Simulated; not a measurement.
## Angle-resolved view of bilayer Lu2CCl2

Aim: the bands that angle-resolved photoemission would see on bilayer Lu2CCl2, and the vacuum level.

Program: an electronic-structure code. Level of theory: DFT, PBEsol, plane-wave PAW, default files, scalar-relativistic, in the first sound run; inputs show where later runs differ. Results are calculated unless marked as measured.

### 1. Starting point

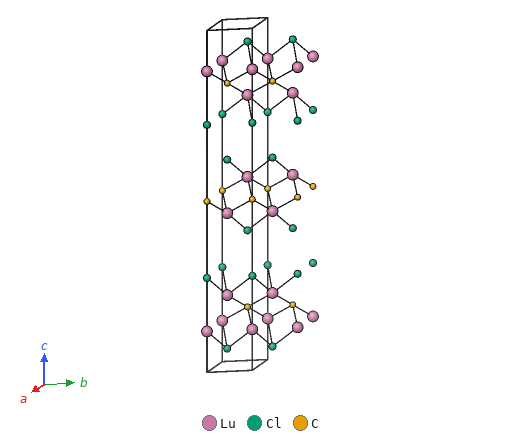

The starting structure, seen slightly off an axis (lutetium pink, chlorine teal, carbon orange). 1×2×1 cells are drawn. This picture shows the conventional cell, with its axes. Bonds to atoms that aren't drawn are left out. Some periodic images of atoms are drawn too.

### 2. The crystal that the slab is cut from

The crystal itself, as given and without relaxation, is the reference for what the surface changes.

Contents of input.yaml:

```yaml
crystal:
  lattice:
    - [1.7934110645, 1.0354263608, 9.1525990727]
    - [-1.7934110645, 1.0354263608, 9.1525990727]
    - [0.0, -2.0708527217, 9.1525990727]
  atoms:
    - { symbol: Lu, position: [0.88025411, 0.88025411, 0.88025411] }
    - { symbol: Lu, position: [0.11974589, 0.11974589, 0.11974589] }
    - { symbol: Cl, position: [0.27620644, 0.27620644, 0.27620644] }
    - { symbol: Cl, position: [0.72379356, 0.72379356, 0.72379356] }
    - { symbol: C, position: [0.5, 0.5, 0.5] }
kpoints:
  mp_grid: { grid: [8, 8, 8] }
scf:
  occupations: { method: fermi_dirac, width: 0.02 }
  n_extra_bands: 4
hamiltonian:
  xc: pbesol
  pseudopotentials: { kind: paw }
output:
  forces: true
  stress: true
```

Started as:

```sh
$ dft run input.yaml --threads 4 --pin off --max-ram 14336MiB --backend cpu --events-out ev --progress --plain --runs-dir out
```

Numbers of over 12 decimals in the logs are rounded to 6 here.

Log:

```text
basis.fft_grid_basis auto: the FFT boxes are laid along the combinations [[1, 0, -1], [0, 1, -1], [0, 0, 1]] of the cell's own vectors, 3.587, 3.587 and 9.384 Å long. The dense box has 24×24×64 points. Along the cell's own vectors, as sized, it would have 64×64×64, 7.11 times as many. Of the 12 symmetry operations that the crystal satisfies within crystal.symmetry.tolerance (time reversal apart; of a slab, those that [...]
scf.n_extra_bands = 4 over 34 filled bands (N_el = 68.0): the run solves 38 bands
Engine: dft, aarch64-unknown-linux-gnu
Pseudopotentials: kind: paw
Pseudopotential: Lu, paw, valence charge 25, recommended cutoff 420 eV (normal), Lu.paw
Pseudopotential: Cl, paw, valence charge 7, recommended cutoff 420 eV (normal), Cl.paw
Pseudopotential: C, paw, valence charge 4, recommended cutoff 420 eV (normal), C.paw
Functional definition: PBEsol
  exchange = pbesol_x
  correlation = pbesol_c
Crystal: 5 atoms, lattice volume = 101.975 Å³
Basis set: ecut = 420 eV, 1957 PW (Γ), FFT grids on a1−a3, a2−a3, a3, exchange–correlation on 48×48×128 points (8 copies of the dense FFT grid, shifted against one another)
Bands: 38, of which v1, the nominal top of the filled ones, is band 34 counted from 1 (33 counted from 0)
Symmetry: 12 space group operations
Space group: R-3m (ITA 166), of the structure as read, at distance tolerance 4.7e-5 Å
k-points: 65 of 512
Non-local potential: Lu, projectors of the file, l = 0: 3, l = 1: 2, l = 2: 2, l = 3: 3
Non-local potential: Cl, projectors of the file, l = 0: 2, l = 1: 2, l = 2: 2
Non-local potential: C, projectors of the file, l = 0: 2, l = 1: 2, l = 2: 1
PAW form: soft (Blöchl's): semilocal exchange-correlation on the pseudo side does not see the compensation charge
PAW frozen core: Lu, regenerated for the run's functional, and the local potential with it (the file was generated under x = pbe(κ = 0.804, μ = 0.219515), c = pbe(β = 0.066725))
PAW frozen core: Cl, regenerated for the run's functional, and the local potential with it (the file was generated under x = pbe(κ = 0.804, μ = 0.219515), c = pbe(β = 0.066725))
PAW frozen core: C, regenerated for the run's functional, and the local potential with it (the file was generated under x = pbe(κ = 0.804, μ = 0.219515), c = pbe(β = 0.066725))
PAW one-centre angular grid: Lu, 590 points (default); XC on 64 Gauss nodes
PAW one-centre angular grid: Cl, 110 points (default); XC on 64 Gauss nodes
PAW one-centre angular grid: C, 110 points (default); XC on 64 Gauss nodes
Initial density: superposition of atomic densities (neutral atoms: chi_scale 0, normalization atom), corrected by the library's trained network
Initial wavefunctions: pseudopotential atomic-orbital guess
Functional: x = pbesol(κ = 0.804, μ = 0.123457), c = pbesol(β = 0.046)
SCF iter   1: F=—  HF=-31599.153017 eV  |F-HF|=—  |Δ(HF+E_count)|=         —  Δρ=5.89e-3  dr2=5.87e-2  ethr=1.77e-3  ⟨swp⟩=8.7  Hψ=12238  notcnv=0
preconditioner: auto → Resta (q_TF=auto, 2.550 Å⁻¹)  ε∞=6.8  [insulator: Δε(μ)=0.765 eV  Ē_g=12.266 eV  σ=0.020 eV  W_gap=1.00  n_scr=30 (ndim 8)  ℏωp=29.4 eV  f_vac=0.125  D(μ)=0.00/eV (n_scr^D=0)  ε∞_Penn≈6.8]
SCF iter   2: F=—  HF=-31599.135466 eV  |F-HF|=—  |Δ(HF+E_count)|=   1.76e-2  Δρ=2.22e-3  dr2=9.47e-3  ethr=8.63e-5  ⟨swp⟩=4.1  Hψ=6062  notcnv=0
SCF iter   3: F=—  HF=-31599.134334 eV  |F-HF|=—  |Δ(HF+E_count)|=   1.13e-3  Δρ=7.54e-4  dr2=3.97e-4  ethr=1.39e-5  ⟨swp⟩=4.1  Hψ=4673  notcnv=0  defer=1
SCF iter   4: F=—  HF=-31599.134439 eV  |F-HF|=—  |Δ(HF+E_count)|=   1.05e-4  Δρ=2.76e-4  dr2=9.64e-5  ethr=5.84e-7  ⟨swp⟩=2.7  Hψ=5634  notcnv=0
SCF iter   5: F=—  HF=-31599.134487 eV  |F-HF|=—  |Δ(HF+E_count)|=   4.84e-5  Δρ=2.00e-4  dr2=3.19e-5  ethr=1.42e-7  ⟨swp⟩=3.1  Hψ=5909  notcnv=0
SCF iter   6: F=—  HF=-31599.134460 eV  |F-HF|=—  |Δ(HF+E_count)|=   2.72e-5  Δρ=6.65e-5  dr2=3.57e-6  ethr=4.69e-8  ⟨swp⟩=3.0  Hψ=6430  notcnv=0
SCF iter   7: F=—  HF=-31599.134468 eV  |F-HF|=—  |Δ(HF+E_count)|=   8.15e-6  Δρ=1.63e-5  dr2=4.82e-7  ethr=5.25e-9  ⟨swp⟩=2.1  Hψ=4499  notcnv=0
SCF iter   8: F=-31599.134469 eV  HF=-31599.134469 eV  |F-HF|=9.26e-8  |Δ(HF+E_count)|=   7.72e-7  Δρ=5.42e-6  dr2=6.80e-8  ethr=1.47e-10  ⟨swp⟩=7.2  Hψ=15524  notcnv=0
SCF 1 converged in 8 iterations: F = -31599.134469 eV  dr2 = 6.80e-8
  greatest PAW one-centre occupation: 0.998 electrons in one spin orbital (limit 2), on the Lu atom at site 1 (counted from 0), in its partial waves of l = 0
SCF converged after 8 iterations
Free energy (F): -31599.134469 eV
Harris-Foulkes:  -31599.134469 eV  (|F-HF|=9.26e-8)
Internal energy: -31599.134469 eV  (E = F + TS)
E sigma→0 (E₀):  -31599.134469 eV
Fermi energy:    10.052802 eV
--- Per-component energies (eV) ---
  E_band       = -95.982251
  E_kinetic    = 1251.180827
  E_local      = -19371.162234  (includes V_loc(G=0)·N_el)
  E_nonlocal   = 1246.253701
  E_hartree    = 8449.998565
  E_xc         = -695.401301
  E_vxc        = -820.802996  (∫ρ·V_xc dr)
  E_paw        = -15888.547443  (= ΣΔE_a)
  E_vpaw       = 698.522457  (= ΣTr[D̂ρ^β])
  E_aug_tail   = 0.000248  (compensation charges beyond the density's cutoff)
  E_ewald      = -6594.019132
  E_core_change = 2.562300  (= ΣΔE_core)
  E_smearing   = -0.000000  (= −TS)
  E_closure    = -0.000000  (closes the sum)
  Σ components = -31599.134469   (vs F -31599.134469, Δ=0.00e0)
--- Forces (eV/Å), atoms counted from 1 ---
  atom   1  Lu     0.00000000     0.00000000    -0.03249509
  atom   2  Lu    -0.00000000    -0.00000000     0.03249509
  atom   3  Cl    -0.00000000     0.00000000    -0.15424881
  atom   4  Cl     0.00000000    -0.00000000     0.15424881
  atom   5  C     -0.00000000     0.00000000    -0.00000000
  max |Σ_I F_I| component: 2.78e-17 eV/Å
--- Stress (GPa, compression-positive) ---
       -1.863690       0.000000       0.000000
        0.000000      -1.863690      -0.000000
        0.000000      -0.000000      -1.076434
  P = ⅓ Tr σ = -1.6013 GPa (-16.013 kbar)
```

The job ended after 5.6 s (4 threads of Arm Neoverse V1, shared host; peak memory 0.53 GiB).

In the SCF lines HF is the Harris–Foulkes energy and dr2 the Hartree energy of the density residual, in eV; the loop may stop once dr2 is under the threshold and the program's other checks hold. Hψ counts applications of the Hamiltonian.

This step gave:

- free energy: -31599.1345 eV
- Fermi energy: 10.05 eV
- gap by band count: 0.8347 eV
- symmetry operations: 12
- pressure: -1.601 GPa

Forces of up to 0.15 eV/Å remain, so this geometry is not at rest at this level. At -1.6 GPa the cell is away from the equilibrium volume of this level: left free, it would shrink.

### 3. Relaxation

System of this step: Lu2CCl2. The cell holds 10 atoms: 4 Cl, 4 Lu and 2 C. Its edges and angles: a = 3.587 Å, b = 3.587 Å, c = 30.168 Å, α = 90.0°, β = 90.0°, γ = 120.0°. It derives from Lu2CCl2. How the cell was made: sheets cut from a layered crystal; 2 sheets. Regions: L1, 1 atom (1 Cl); L2, 1 atom (1 Lu); L3, 1 atom (1 C); rest, 7 atoms (3 Lu, 3 Cl and 1 C). Vacuum lies along c.

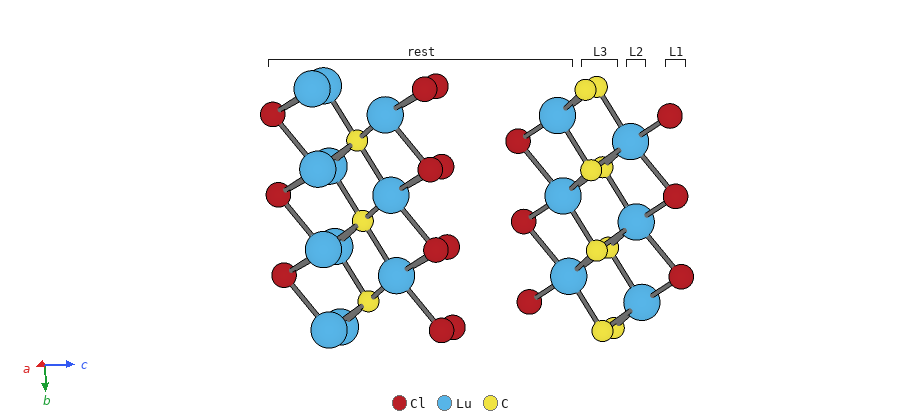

The cell of this step (chlorine red, lutetium blue, carbon yellow). Bonds to atoms that aren't drawn are left out. 1×3×1 cells are drawn. Some periodic images of atoms are drawn too.

The cut or typed positions aren't at rest, and spectra shift with geometry, so the relaxation comes first. A dispersion term is on, which sets the spacing of the sheets.

Contents of input.yaml:

```yaml
crystal:
  lattice:
    - [3.586822129, 0.0, 0.0]
    - [-1.793411064, 3.106279083, 0.0]
    - [0.0, 0.0, 30.1680408397]
  atoms:
    - { symbol: Cl, position: [0.666666667, 0.333333333, 0.75139254] }
    - { symbol: Lu, position: [0.333333333, 0.666666667, 0.694399124] }
    - { symbol: C, position: [1.0, 1.0, 0.651693627] }
    - { symbol: Lu, position: [0.666666667, 0.333333333, 0.60898813] }
    - { symbol: Cl, position: [0.333333333, 0.666666667, 0.551994714] }
    - { symbol: Cl, position: [0.0, 0.0, 0.448005286] }
    - { symbol: Lu, position: [0.666666667, 0.333333333, 0.39101187] }
    - { symbol: C, position: [0.333333333, 0.666666667, 0.348306373] }
    - { symbol: Lu, position: [0.0, 0.0, 0.305600876] }
    - { symbol: Cl, position: [0.666666667, 0.333333333, 0.24860746] }
kpoints:
  mp_grid: { grid: [6, 6, 1] }
scf:
  occupations: { method: fermi_dirac, width: 0.02 }
  n_extra_bands: 10
hamiltonian:
  xc: pbesol
  pseudopotentials: { kind: paw }
  dispersion: d3bj
output:
  forces: true
  write_potential: true
  volumetric_format: []
relax:
  f_tol: 0.03
  max_steps: 45
```

Log:

```text
[...]
Crystal: 10 atoms, lattice volume = 336.122 Å³
Basis set: ecut = 420 eV, 6467 PW (Γ), exchange–correlation on 48×48×432 points (8 copies of the dense FFT grid, shifted against one another)
Bands: 78, of which v1, the nominal top of the filled ones, is band 68 counted from 1 (67 counted from 0)
Symmetry: 12 space group operations
[...]
k-points: 7 of 36
[...]
SCF iter   1: F=—  HF=-63200.569868 eV  |F-HF|=—  |Δ(HF+E_count)|=         —  Δρ=4.38e-3  dr2=1.07e-1  ethr=1.77e-3  ⟨swp⟩=9.1  Hψ=2816  notcnv=0
[...]
SCF iter   6: F=-63200.539599 eV  HF=-63200.539595 eV  |F-HF|=3.17e-6  |Δ(HF+E_count)|=   3.32e-5  Δρ=4.40e-5  dr2=6.39e-6  ethr=1.65e-8  ⟨swp⟩=17.4  Hψ=9030  notcnv=0
SCF 1 converged in 6 iterations: F = -63200.539599 eV  dr2 = 6.39e-6
[...]
relax step   1: F+E_penalty+E_count = -63200.53959863 eV  Δ(F+E_penalty+E_count) = +0.000e0 eV  max|allowed force component| = 1.740e-1 eV/Å  Δτ_max = 0.0000 Å  (6 SCF iters, dr2 threshold 2.25e-5 eV, accepted)
[...]
iter 1 solved again at ethr=2.40e-4 eV; its pass at ethr=3.10e-3 eV (dr2=3.26e-1 eV) is discarded
[...]
SCF iter   8: F=-63200.473365 eV  HF=-63200.473365 eV  |F-HF|=8.02e-7  |Δ(HF+E_count)|=   9.41e-7  Δρ=1.23e-5  dr2=4.54e-7  ethr=1.39e-9  ⟨swp⟩=14.3  Hψ=7297  notcnv=0
SCF 2 converged in 8 iterations: F = -63200.473365 eV  dr2 = 4.54e-7
[...]
relax step   2: F+E_penalty+E_count = -63200.47336459 eV  Δ(F+E_penalty+E_count) = +6.623e-2 eV  max|allowed force component| = 7.864e-1 eV/Å  Δτ_max = 0.1939 Å  (8 SCF iters, dr2 threshold 1.89e-6 eV, rejected (line search))
SCF iter   1: F=—  HF=-63200.581229 eV  |F-HF|=—  |Δ(HF+E_count)|=         —  Δρ=4.15e-3  dr2=7.37e-2  ethr=6.61e-4  ⟨swp⟩=6.9  Hψ=1366  notcnv=0  defer=32
[...]
SCF iter   9: F=-63200.564822 eV  HF=-63200.564822 eV  |F-HF|=2.78e-8  |Δ(HF+E_count)|=   3.54e-9  Δρ=4.15e-6  dr2=6.16e-8  ethr=7.35e-11  ⟨swp⟩=13.0  Hψ=6523  notcnv=0
SCF 3 converged in 9 iterations: F = -63200.564822 eV  dr2 = 6.16e-8
relax step   3: F+E_penalty+E_count = -63200.56482174 eV  Δ(F+E_penalty+E_count) = -2.522e-2 eV  max|allowed force component| = 4.092e-2 eV/Å  Δτ_max = 0.0931 Å  (9 SCF iters, accepted)
[...]
relax step   4: F+E_penalty+E_count = -63200.57867831 eV  Δ(F+E_penalty+E_count) = -1.386e-2 eV  max|allowed force component| = 3.577e-2 eV/Å  Δτ_max = 0.0984 Å  (10 SCF iters, accepted)
[...]
relax step   5: F+E_penalty+E_count = -63200.58039073 eV  Δ(F+E_penalty+E_count) = -1.712e-3 eV  max|allowed force component| = 4.351e-2 eV/Å  Δτ_max = 0.1079 Å  (10 SCF iters, accepted)
[...]
relax step   6: F+E_penalty+E_count = -63200.58203092 eV  Δ(F+E_penalty+E_count) = -1.640e-3 eV  max|allowed force component| = 4.428e-3 eV/Å  Δτ_max = 0.0268 Å  (7 SCF iters, dr2 threshold 1.45e-6 eV, accepted)
[...]
SCF iter   3: F=-63200.582031 eV  HF=-63200.582031 eV  |F-HF|=2.01e-8  |Δ(HF+E_count)|=   8.57e-8  Δρ=2.98e-6  dr2=3.14e-8  ethr=7.35e-11  ⟨swp⟩=12.6  Hψ=6424  notcnv=0
SCF 7 converged in 3 iterations: F = -63200.582031 eV  dr2 = 3.14e-8
relax step   7: F+E_penalty+E_count = -63200.58203139 eV  Δ(F+E_penalty+E_count) = -4.665e-7 eV  max|allowed force component| = 4.393e-3 eV/Å  Δτ_max = 0.0000 Å  (3 SCF iters, accepted)
NSCF: frozen V_eff on 7 k-points
the band table was solved once a step of the walk had ended and its energy, with any forces and stress, was formed, with the checks that follow a solve (2886 applications of the Hamiltonian). They found nothing against the state; the energy, forces and stress were not computed again (output.eigenvalues in the input reference)
WARN: The output density's exchange-correlation potential varies sharply where the density is thin. Do not read a vacuum level from v_tot or v_xc, or from such a field of the output density. On a cell that repeats whose density bears no net charge and no dipole along the vacuum's axis use v_es (v_loc + v_h of the components); under efield.dipole_correction with no amplitude use v_es + v_field, which holds any externa [...]
SCF converged after 3 iterations
Free energy (F): -63200.582031 eV
[...]
Internal energy: -63200.582031 eV  (E = F + TS)
E sigma→0 (E₀):  -63200.582031 eV
Fermi energy:    4.040392 eV
[...]
--- Forces (eV/Å), atoms counted from 1 ---
  atom   1  Cl    -0.00000000    -0.00000000     0.00283314
  atom   2  Lu    -0.00000000     0.00000000     0.00261317
  atom   3  C      0.00000000     0.00000000     0.00048625
  atom   4  Lu     0.00000000    -0.00000000     0.00439335
  atom   5  Cl     0.00000000     0.00000000     0.00398688
  atom   6  Cl     0.00000000    -0.00000000    -0.00398688
  atom   7  Lu     0.00000000     0.00000000    -0.00439335
  atom   8  C      0.00000000     0.00000000    -0.00048625
  atom   9  Lu     0.00000000     0.00000000    -0.00261317
  atom  10  Cl     0.00000000    -0.00000000    -0.00283314
  max |Σ_I F_I| component: 9.40e-18 eV/Å
--- Band table (eV; the first three rows and the last of 7) ---
  k-point 0: bands = [... 64 lower, 3.5970, 3.5970, 3.6190, 3.6190, 6.7670, 6.7670, 6.7802, 6.7802, ... 6 higher]
  k-point 1: bands = [... 64 lower, 2.9084, 3.0111, 3.4786, 3.4988, 5.9292, 5.9460, 7.3584, 7.3642, ... 6 higher]
  k-point 2: bands = [... 64 lower, 2.8620, 2.9164, 3.4441, 3.4571, 4.8893, 4.8938, 7.8444, 8.0202, ... 6 higher]
  k-point 6: bands = [... 64 lower, 2.1859, 2.2124, 3.2151, 3.2151, 7.2439, 7.2439, 7.5252, 7.5653, ... 6 higher]
--- Relaxed structure (7 steps of the walk, 6 accepted, 0 SCFs on fresh bases) ---
  F+E_penalty+E_count = -63200.58203139 eV   max|allowed force component| = 4.393e-3 eV/Å
  atoms:
    - { symbol: Cl, position: [0.666667, 0.333333, 0.742306] }
    - { symbol: Lu, position: [0.333333, 0.666667, 0.686125] }
    - { symbol: C, position: [1.0, 1.000000, 0.643935] }
    - { symbol: Lu, position: [0.666667, 0.333333, 0.601758] }
    - { symbol: Cl, position: [0.333333, 0.666667, 0.545999] }
    - { symbol: Cl, position: [9.806970062143121e-18, 3.515706245120235e-17, 0.454001] }
    - { symbol: Lu, position: [0.666667, 0.333333, 0.398242] }
    - { symbol: C, position: [0.333333, 0.666667, 0.356065] }
    - { symbol: Lu, position: [9.806970062143121e-18, 3.515706245120235e-17, 0.313875] }
    - { symbol: Cl, position: [0.666667, 0.333333, 0.257694] }
```

The job ended after 30 s (4 threads; peak memory 0.95 GiB; 1.9 min of CPU time).

The steps of the relaxation:

| step | energy less that of the first step (eV) | largest force component (eV/Å) |
| --- | --- | --- |
| 1 | 0.0000 | 0.1740 |
| 2 | 0.0662 | 0.7864 |
| 3 | -0.0252 | 0.0409 |
| 4 | -0.0391 | 0.0358 |
| 5 | -0.0408 | 0.0435 |
| 6 | -0.0424 | 0.0044 |
| 7 | -0.0424 | 0.0044 |

Relaxation step 2 was tried and not accepted.

Forces are held to the 12 operations that the run works with; a distortion that breaks them can't arise in this run.

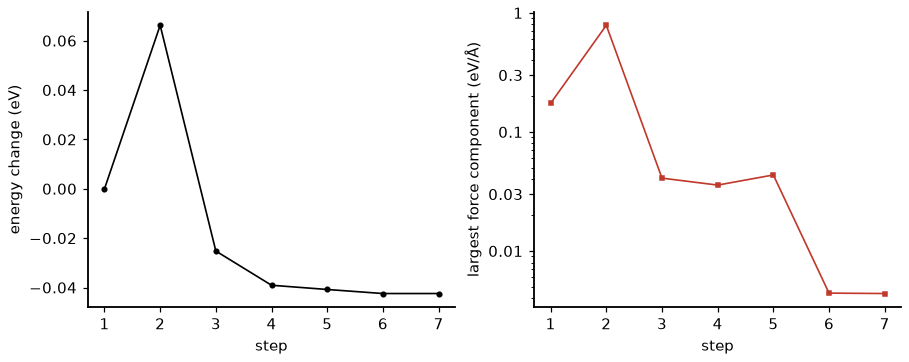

Energy and largest force along the relaxation.

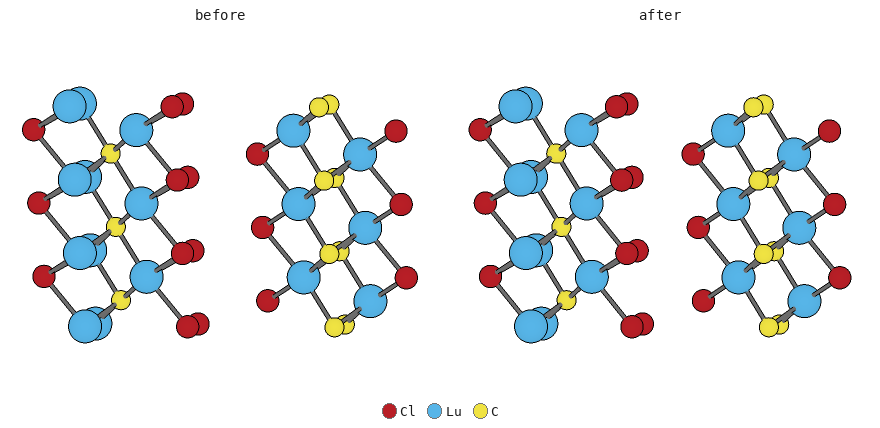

Before and after, at one scale. Bonds to atoms that aren't drawn are left out.

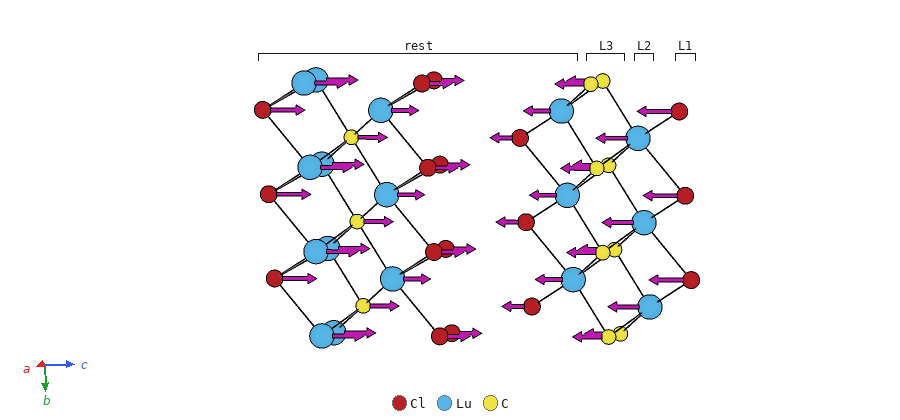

Displacements in the relaxation, exaggerated; the longest in the cell stands for 0.27 Å. Bonds to atoms that aren't drawn are left out. 1×3×1 cells are drawn. Some periodic images of atoms are drawn too.

The atoms that moved most (Å):

```csv
atom,dx,dy,dz,length
Cl10,0.000,0.000,0.274,0.274
Cl1,0.000,0.000,-0.274,0.274
Lu9,0.000,0.000,0.250,0.250
Lu2,0.000,0.000,-0.250,0.250
C8,0.000,0.000,0.234,0.234
C3,0.000,0.000,-0.234,0.234
Lu4,0.000,0.000,-0.218,0.218
Lu7,0.000,0.000,0.218,0.218
```

A gap read on the k-mesh alone can miss the band edges.

This step gave:

```yaml
free_energy: -63200.5820 eV
fermi_energy: 4.040 eV
gap_on_the_k_mesh: 0.8581 eV
ionisation_potential_upper_face: 5.651 eV
upper_vacuum_level_less_the_lowest_empty_level_kohn_sham_affinity: 4.792 eV
ionisation_potential_lower_face: 5.651 eV
```

The relaxation ends 4.2 meV an atom lower, with a largest force component of 0.0044 eV/Å.

[end of part 1 of 3]

[Logs are printed without paths, hosts, clocks, repeated set-up lines and the standing remarks that a program may print on its own settings, such as how far it seeks lower states.]

[Hosts, paths, dates, database ids (printed as entryN), source tags and the programs' standing remarks are cut or masked in the printed files.]

[Maps of the electrostatic potential energy from the program leave out the sawtooth potential of an applied field or a dipole correction, so their vacuum need not be flat; work functions include it.]
